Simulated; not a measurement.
## Br_F (+1) in a 80-atom cell of KMgF3 (Pm-3m)

Aim: the structure, spin and electronic states of Br_F in KMgF3 (Pm-3m) with charge +1. The model is a cell of 80 host atoms with 1 F taken out and 1 Br put in.

Method: plane-wave PAW DFT, PBE; relaxation and single points of a defect supercell at fixed charge in a uniform background.

## 1. Starting point

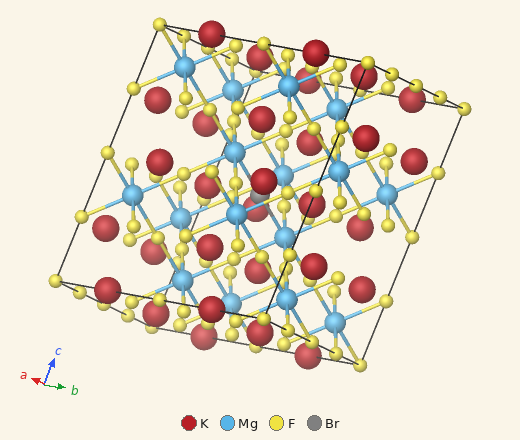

Start, viewed from a free direction; potassium red, magnesium blue, fluorine yellow, bromine grey. Some periodic images of atoms are drawn too.

The cell holds 80 atoms: 16 K, 16 Mg, 47 F and 1 Br. Cell: a = 11.466 Å, b = 11.466 Å, c = 11.466 Å, α = 60.0°, β = 60.0°, γ = 60.0°. It derives from KMgF3 (space group Pm-3m). Nearest the centre at fractional (0.375, 0.625, 0.375): Br26 at 0.00 Å, Mg73 at 2.03 Å, Mg24 at 2.03 Å, F40 at 2.87 Å, K31 at 2.87 Å, K22 at 2.87 Å, F18 at 2.87 Å, F67 at 2.87 Å. The cell carries charge +1.

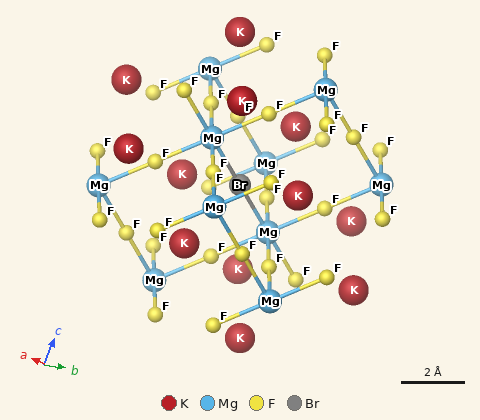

The atoms within 5 Å of the centre.

Structure file:

```xyz
80
Lattice="0.0000 8.1077 8.1077 8.1077 0.0000 8.1077 8.1077 8.1077 0.0000" Properties=species:S:1:pos:R:3 pbc="T T T"
K     2.0269    2.0269    2.0269
K     6.0808    6.0808    6.0808
Mg    0.0000    0.0000    0.0000
Mg    4.0539    4.0539    4.0539
F     4.0539    2.0269    4.0539
F     4.0539    6.0808    4.0539
F     4.0539    4.0539    2.0269
F     4.0539    4.0539    6.0808
F     6.0808    4.0539    4.0539
F     2.0269    4.0539    4.0539
K     6.0808    6.0808    2.0269
K    10.1346   10.1346    6.0808
Mg    4.0539    4.0539    0.0000
Mg    8.1077    8.1077    4.0539
F     8.1077    6.0808    4.0539
F     8.1077   10.1346    4.0539
F     8.1077    8.1077    2.0269
F     8.1077    8.1077    6.0808
F    10.1346    8.1077    4.0539
F     6.0808    8.1077    4.0539
K     6.0808    2.0269    6.0808
K    10.1346    6.0808   10.1346
Mg    4.0539    0.0000    4.0539
Mg    8.1077    4.0539    8.1077
F     8.1077    2.0269    8.1077
Br    8.1077    6.0808    8.1077
F     8.1077    4.0539    6.0808
F     8.1077    4.0539   10.1346
F    10.1346    4.0539    8.1077
F     6.0808    4.0539    8.1077
K    10.1346    6.0808    6.0808
K    14.1885   10.1346   10.1346
Mg    8.1077    4.0539    4.0539
Mg   12.1616    8.1077    8.1077
F    12.1616    6.0808    8.1077
F    12.1616   10.1346    8.1077
F    12.1616    8.1077    6.0808
F    12.1616    8.1077   10.1346
F    14.1885    8.1077    8.1077
F    10.1346    8.1077    8.1077
K     2.0269    6.0808    6.0808
K     6.0808   10.1346   10.1346
Mg    0.0000    4.0539    4.0539
Mg    4.0539    8.1077    8.1077
F     4.0539    6.0808    8.1077
F     4.0539   10.1346    8.1077
F     4.0539    8.1077    6.0808
F     4.0539    8.1077   10.1346
F     6.0808    8.1077    8.1077
F     2.0269    8.1077    8.1077
K     6.0808   10.1346    6.0808
K    10.1346   14.1885   10.1346
Mg    4.0539    8.1077    4.0539
Mg    8.1077   12.1616    8.1077
F     8.1077   10.1346    8.1077
F     8.1077   14.1885    8.1077
F     8.1077   12.1616    6.0808
F     8.1077   12.1616   10.1346
F    10.1346   12.1616    8.1077
F     6.0808   12.1616    8.1077
K     6.0808    6.0808   10.1346
K    10.1346   10.1346   14.1885
Mg    4.0539    4.0539    8.1077
Mg    8.1077    8.1077   12.1616
F     8.1077    6.0808   12.1616
F     8.1077   10.1346   12.1616
F     8.1077    8.1077   10.1346
F     8.1077    8.1077   14.1885
F    10.1346    8.1077   12.1616
F     6.0808    8.1077   12.1616
K    10.1346   10.1346   10.1346
K    14.1885   14.1885   14.1885
Mg    8.1077    8.1077    8.1077
Mg   12.1616   12.1616   12.1616
F    12.1616   10.1346   12.1616
F    12.1616   14.1885   12.1616
F    12.1616   12.1616   10.1346
F    12.1616   12.1616   14.1885
F    14.1885   12.1616   12.1616
F    10.1346   12.1616   12.1616
```

Known beforehand: the electronic dielectric constant, 2.07, and the static one, 7.24, computed on the host (DFPT, PBE).

The cell's shortest repeat is 11.5 Å.

The run is spin-polarised, with the moment locked to 1 μB.

## 2. Relaxation, PBE

Random displacements of about 0.05 Å break the site symmetry at the start, so that the relaxation can reach a distorted minimum if there is one. Forces are taken at the zone centre alone. The cell holds 1 electron fewer than the neutral one, with a uniform background that keeps it neutral on the whole. The electron count is odd, so at least one spin is unpaired; this run locks the moment at 1 μB.

The input, qp1_M1.relax/input.yaml:

```yaml
crystal:
  lattice:
    - [0.0, 4.05385588, 4.05385588]
    - [4.05385588, 0.0, 4.05385588]
    - [4.05385588, 4.05385588, 0.0]
  atoms:
    - { symbol: K, position: [0.25, 0.25, 0.25] }
    - { symbol: K, position: [0.75, 0.75, 0.75] }
    - { symbol: Mg, position: [0.0, 0.0, 0.0] }
    - { symbol: Mg, position: [0.5, 0.5, 0.5] }
    - { symbol: F, position: [0.25, 0.75, 0.25] }
    - { symbol: F, position: [0.75, 0.25, 0.75] }
    - { symbol: F, position: [0.25, 0.25, 0.75] }
    - { symbol: F, position: [0.75, 0.75, 0.25] }
    - { symbol: F, position: [0.25, 0.75, 0.75] }
    - { symbol: F, position: [0.75, 0.25, 0.25] }
  supercell: [2, 2, 2]
  defects: [{ substitution: { at: 25, symbol: Br } }]
total_charge: 1
basis:
  ecutwfc: 420
  xc_grid: 2
hamiltonian:
  xc: pbe
kpoints:
  mp_grid: { grid: [1, 1, 1] }
magnetization:
  spin_polarized: true
  initial_magnetization: 1
  spin_locking: { lock_magnetization: hard }
scf:
  occupations: { method: fixed }
  max_iter: 80
output:
  forces: true
  charged_corrections: { epsilon: 2.07, static_epsilon: 7.24 }
relax:
  f_tol: 0.02
  max_steps: 80
  random_displacement: { amplitude: 0.05, seed: 2245 }
checkpoint:
  write: "../qp1_M1.relax.run"
  compress: false
  write_wavefunctions: true
  write_every: 100000
```

Started as:

```bash
dft run input.yaml --threads 4 --pin off --max-ram 6594MiB --backend cpu --events-out ev --progress --plain --runs-dir out
```

Numbers of over 12 decimals in the logs are rounded to 6 here.

The program printed:

```text
[... repeated set-up lines and file paths are left out, and long positions are rounded to six places ...]
Engine: dft, aarch64-unknown-linux-gnu
Pseudopotentials: kind: paw
Pseudopotential: K, paw, valence charge 9, recommended cutoff 420 eV (normal), K.paw
Pseudopotential: Mg, paw, valence charge 10, recommended cutoff 420 eV (normal), Mg.paw
Pseudopotential: F, paw, valence charge 7, recommended cutoff 420 eV (normal), F.paw
Pseudopotential: Br, paw, valence charge 7, recommended cutoff 420 eV (normal), Br.paw
Functional definition: PBE
  parameter kappa = 0.804
  parameter beta = 0.066725
  exchange = pbe_x(kappa = kappa, mu = beta*pi^2/3)
  correlation = pbe_c(beta = beta)
Crystal: 80 atoms, lattice volume = 1065.921 Å³
Basis set: ecut = 420 eV, 20827 PW (Γ), exchange–correlation on 160×160×160 points (8 copies of the dense FFT grid, shifted against one another)
Bands: 400, of which v1, the nominal top of the filled ones, is band 320 counted from 1 (319 counted from 0)
Symmetry: 1 space group operations
k-points: 1
Non-local potential: K, projectors of the file, l = 0: 3, l = 1: 2, l = 2: 2
Non-local potential: Mg, projectors of the file, l = 0: 3, l = 1: 2, l = 2: 1
Non-local potential: F, projectors of the file, l = 0: 2, l = 1: 2, l = 2: 1
Non-local potential: Br, projectors of the file, l = 0: 2, l = 1: 2, l = 2: 2
PAW form: soft (Blöchl's): semilocal exchange-correlation on the pseudo side does not see the compensation charge
PAW one-centre angular grid: K, 110 points (default); XC on 64 Gauss nodes
PAW one-centre angular grid: Mg, 110 points (default); XC on 64 Gauss nodes
PAW one-centre angular grid: F, 110 points (default); XC on 64 Gauss nodes
PAW one-centre angular grid: Br, 110 points (default); XC on 64 Gauss nodes
Initial density: superposition of atomic densities (chi_scale 0.1, normalization cell, long waves kept (reshape's long-wave potential 0.38 eV rms))
Starting moments: Σ|m| = 1 μB on 80 of 80 sites
Initial wavefunctions: pseudopotential atomic-orbital guess
Functional: x = pbe(κ = 0.804, μ = 0.219515), c = pbe(β = 0.066725)
SCF iter   1: F=—  HF=-96348.001790 eV  |F-HF|=—  |Δ(HF+E_count)|=         —  Δρ=7.13e-2 (↑6.86e-2 ↓7.13e-2)  dr2=1.77e2  dr2_m=2.26e-1  M=1.000 μB ∫|m|=1.068 μB  β_m=0.30  ethr=3.10e-3  ⟨swp⟩=6.0  Hψ=2372  notcnv=0  defer=150
preconditioner: auto → Resta (q_TF=auto, 2.505 Å⁻¹)  ε∞=3.5  [insulator: Δε(μ)=0.011 eV  Ē_g=15.836 eV  n_scr=282 (ndim 8)  ℏωp=24.9 eV  f_vac=0.000  ε∞_Penn≈3.5]
spin=Collinear: Resta preconditioning applied to the charge; magnetization (m = ρ↑ − ρ↓) channel mixes plain (no charge-response kernel on spin).
SCF iter   2: F=—  HF=-96304.552822 eV  |F-HF|=—  |Δ(HF+E_count)|=    4.34e1  Δρ=3.30e-2 (↑3.04e-2 ↓3.30e-2)  dr2=4.70e1  dr2_m=1.75e-1  M=1.000 μB ∫|m|=1.088 μB  β_m=0.41  ethr=3.10e-3  ⟨swp⟩=2.5  Hψ=1475  notcnv=0  defer=157
[...]
SCF iter   8: F=—  HF=-96287.661824 eV  |F-HF|=—  |Δ(HF+E_count)|=   6.24e-2  Δρ=6.69e-3 (↑1.05e-3 ↓6.69e-3)  dr2=5.64e-1  dr2_m=1.04e-1  M=1.000 μB ∫|m|=1.126 μB  β_m=0.43  ethr=1.59e-4  ⟨swp⟩=3.0  Hψ=954  notcnv=0  defer=156
SCF iter   9: F=—  HF=-96287.677265 eV  |F-HF|=—  |Δ(HF+E_count)|=   1.54e-2  Δρ=7.25e-3 (↑6.09e-4 ↓7.25e-3)  dr2=6.33e-1  dr2_m=1.24e-1  M=1.000 μB ∫|m|=1.138 μB  β_m=0.45  ethr=8.83e-5  ⟨swp⟩=2.0  Hψ=755  notcnv=0  defer=157
SCF iter  10: F=—  HF=-96287.651489 eV  |F-HF|=—  |Δ(HF+E_count)|=   2.58e-2  Δρ=6.37e-3 (↑5.68e-4 ↓6.37e-3)  dr2=4.85e-1  dr2_m=9.94e-2  M=1.000 μB ∫|m|=1.129 μB  β_m=0.48  ethr=8.83e-5  ⟨swp⟩=1.5  Hψ=649  notcnv=0  defer=157
[...]
SCF iter  71: F=-96287.543770 eV  HF=-96287.635547 eV  |F-HF|=9.18e-2  |Δ(HF+E_count)|=   6.60e-6  Δρ=3.49e-3 (↑4.80e-6 ↓3.49e-3)  dr2=1.23e-1  dr2_m=2.98e-2  M=1.000 μB ∫|m|=1.099 μB  β_m=0.00  ethr=6.46e-6  ⟨swp⟩=1.0  Hψ=648  notcnv=0  defer=152  recentre
SCF iter  72: F=-96287.569003 eV  HF=-96287.635542 eV  |F-HF|=6.65e-2  |Δ(HF+E_count)|=   4.81e-6  Δρ=3.12e-3 (↑5.11e-6 ↓3.12e-3)  dr2=9.41e-2  dr2_m=2.37e-2  M=1.000 μB ∫|m|=1.096 μB  β_m=0.00  ethr=6.46e-6  ⟨swp⟩=1.0  Hψ=648  notcnv=0  defer=152
SCF iter  73: F=-96287.596044 eV  HF=-96287.635546 eV  |F-HF|=3.95e-2  |Δ(HF+E_count)|=   3.69e-6  Δρ=2.67e-3 (↑4.08e-6 ↓2.67e-3)  dr2=6.42e-2  dr2_m=1.74e-2  M=1.000 μB ∫|m|=1.092 μB  β_m=0.00  ethr=6.46e-6  ⟨swp⟩=1.0  Hψ=648  notcnv=0  defer=152
SCF iter  74: F=-96287.524808 eV  HF=-96287.635546 eV  |F-HF|=1.11e-1  |Δ(HF+E_count)|=   7.31e-7  Δρ=3.79e-3 (↑4.29e-6 ↓3.79e-3)  dr2=1.47e-1  dr2_m=3.50e-2  M=1.000 μB ∫|m|=1.096 μB  β_m=0.00  ethr=6.46e-6  ⟨swp⟩=1.0  Hψ=648  notcnv=0  defer=152
SCF iter  75: F=-96287.597907 eV  HF=-96287.635546 eV  |F-HF|=3.76e-2  |Δ(HF+E_count)|=   4.35e-7  Δρ=2.63e-3 (↑4.15e-6 ↓2.63e-3)  dr2=6.20e-2  dr2_m=1.69e-2  M=1.000 μB ∫|m|=1.092 μB  β_m=0.01  ethr=6.46e-6  ⟨swp⟩=1.0  Hψ=648  notcnv=0  defer=152
SCF iter  76: F=-96287.515314 eV  HF=-96287.635567 eV  |F-HF|=1.20e-1  |Δ(HF+E_count)|=   2.11e-5  Δρ=3.88e-3 (↑5.03e-6 ↓3.88e-3)  dr2=1.55e-1  dr2_m=3.67e-2  M=1.000 μB ∫|m|=1.103 μB  β_m=0.00  ethr=6.46e-6  ⟨swp⟩=1.0  Hψ=648  notcnv=0  defer=152  recentre
SCF iter  77: F=-96287.570639 eV  HF=-96287.635543 eV  |F-HF|=6.49e-2  |Δ(HF+E_count)|=   2.40e-5  Δρ=3.09e-3 (↑5.05e-6 ↓3.09e-3)  dr2=9.23e-2  dr2_m=2.34e-2  M=1.000 μB ∫|m|=1.096 μB  β_m=0.00  ethr=6.46e-6  ⟨swp⟩=1.0  Hψ=648  notcnv=0  defer=152
SCF iter  78: F=-96287.543071 eV  HF=-96287.635658 eV  |F-HF|=9.26e-2  |Δ(HF+E_count)|=   1.15e-4  Δρ=3.51e-3 (↑3.64e-6 ↓3.51e-3)  dr2=1.24e-1  dr2_m=3.01e-2  M=1.000 μB ∫|m|=1.099 μB  β_m=0.00  ethr=6.46e-6  ⟨swp⟩=1.5  Hψ=1457  notcnv=0
SCF iter  79: F=-96287.525133 eV  HF=-96287.635671 eV  |F-HF|=1.11e-1  |Δ(HF+E_count)|=   1.30e-5  Δρ=3.76e-3 (↑8.85e-6 ↓3.76e-3)  dr2=1.44e-1  dr2_m=3.45e-2  M=1.000 μB ∫|m|=1.101 μB  β_m=0.00  ethr=6.46e-6  ⟨swp⟩=1.0  Hψ=1456  notcnv=0
SCF iter  80: F=-96287.491200 eV  HF=-96287.635648 eV  |F-HF|=1.44e-1  |Δ(HF+E_count)|=   2.24e-5  Δρ=4.28e-3 (↑8.58e-6 ↓4.28e-3)  dr2=1.88e-1  dr2_m=4.48e-2  M=1.000 μB ∫|m|=1.103 μB  β_m=0.00  ethr=6.46e-6  ⟨swp⟩=1.0  Hψ=1456  notcnv=0
Error: did not converge after 80 iterations: dr2 = 1.88e-1 (threshold 1.00e-5), under the density mixer `msr1`, which `scf.mixing.algorithm: auto` chose by the deck's other keys (a typed `msr1` with `scf.mixing.negative_modes: turned` turns such directions [...]
```

Wall time 1.8 min (4 threads of Arm Neoverse V2, shared host); peak memory 2.3 GiB.

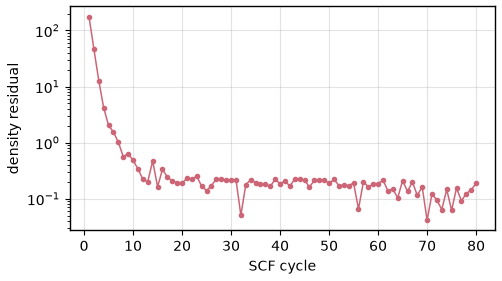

Residual by cycle in this run.

No converged result was reached; the numbers in the log don't describe the system.

After 80 cycles the residual stands at 0.19, against 0.21 at cycle 41 and a least value of 0.041. The cap of 80 cycles in the input ended the loop.

The program's message: “Error: did not converge after 80 iterations: dr2 = 1.88e-1 (threshold 1.00e-5), under the density mixer `msr1`, which `scf.mixing.algorithm: auto` chose by the deck's other keys (a typed `msr1` with ` …”

(Continued in part 2 of 3.)

[Logs are printed without paths, hosts, clocks, repeated set-up lines and the standing remarks that a program may print on its own settings, such as how far it seeks lower states.]

[Hosts, paths, dates, database ids (printed as entryN), source tags and the programs' standing remarks are cut or masked in the printed files.]

[A defect's name tells the site on which it was built; relaxed atoms can leave that site.]

[For some hosts the program warned that the k-mesh of the response run may be too coarse for force constants and the static dielectric constant; such warnings are not shown here.]
